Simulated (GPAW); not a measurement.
# RbBr (Fm-3m): refractive index against wavelength

The refractive index of RbBr (Fm-3m) below the direct gap (4.37 eV on the mesh) is read from one computed spectrum, n = √(Re ε).

It takes space group Fm-3m (No. 225, cubic). Conventional cell: a = 6.854 Å, b = 6.854 Å, c = 6.854 Å, α = 90.00°, β = 90.00°, γ = 90.00°. Around Rb on site a lie 6 Br at 3.43 Å. Br on site b is surrounded by 6 Rb at 3.43 Å.

Method: GPAW 26.7.0, PBE, RPA, k-mesh 9×9×9, local fields up to 50 eV, Lorentzian half width 0.15 eV.

Launch of the response step: `OMP_NUM_THREADS=1 python df.py`. The run took 83 s, its band step included, on 1 thread of Arm Neoverse V1, on a shared host.

| wavelength (nm) | photon energy E (eV) | n |
| --- | --- | --- |
| 1064 | 1.165 | 1.5416 |
| 850 | 1.459 | 1.5464 |
| 700 | 1.771 | 1.5528 |
| 633 | 1.959 | 1.5574 |
| 532 | 2.331 | 1.5686 |
| 450 | 2.755 | 1.5851 |
| 405 | 3.061 | ? |

In the single-oscillator model n² − 1 = E₀E_d/(E₀² − E²), so 1/(n² − 1) = E₀/E_d − E²/(E₀E_d) is linear in E².

Working, on the rows shown:

| x = E² (eV²) | y = 1/(n² − 1) |
| --- | --- |
| 1.35784 | 0.726464 |
| 2.12762 | 0.718725 |
| 3.13716 | 0.708623 |
| 3.83641 | 0.701511 |
| 5.43137 | 0.684694 |
| 7.59115 | 0.661139 |

Means: x̄ = 3.9136, ȳ = 0.70019. Σ(x − x̄)(y − ȳ) = -0.274, Σ(x − x̄)² = 26.16. Slope = -0.274 / 26.16 = -0.01048; intercept = ȳ − slope · x̄ = 0.74119. Turned back into n, the line misses the rows shown by at most 0.00038.

Q: Fill in the last column of the withheld row.

A: At x = 9.3718 the line gives y = 0.64301, that is 1.5985. The run gave 1.6003, so the extrapolation is off by 0.0018, 3 % of the range in the table.

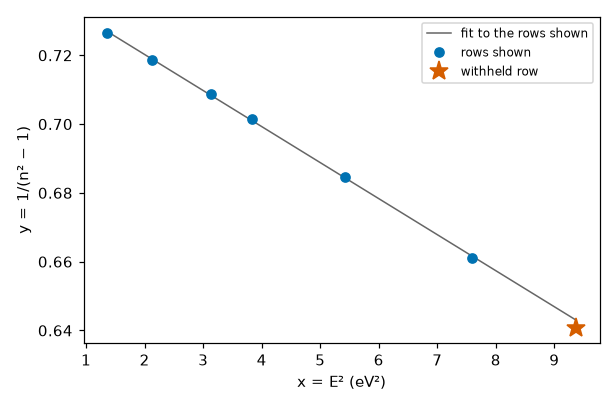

Refitted with all rows, the slope is -0.01069 and the intercept 0.74186. These give E₀ = √(intercept/−slope) = 8.33 eV and E_d = E₀/intercept = 11.2 eV; E₀ is 1.9 times the direct gap. The electronic limit at long wavelengths, without lattice vibrations, is n = √(1 + 1/intercept) = 1.532. The cell comes from an older database entry, whose edges can be off by a per cent or so. Excitons are left out; PBE gaps are as a rule too small. The values come from a sum over the points of one k-mesh and carry its error, which grows as the direct gap shrinks. Spin-orbit coupling is left out.
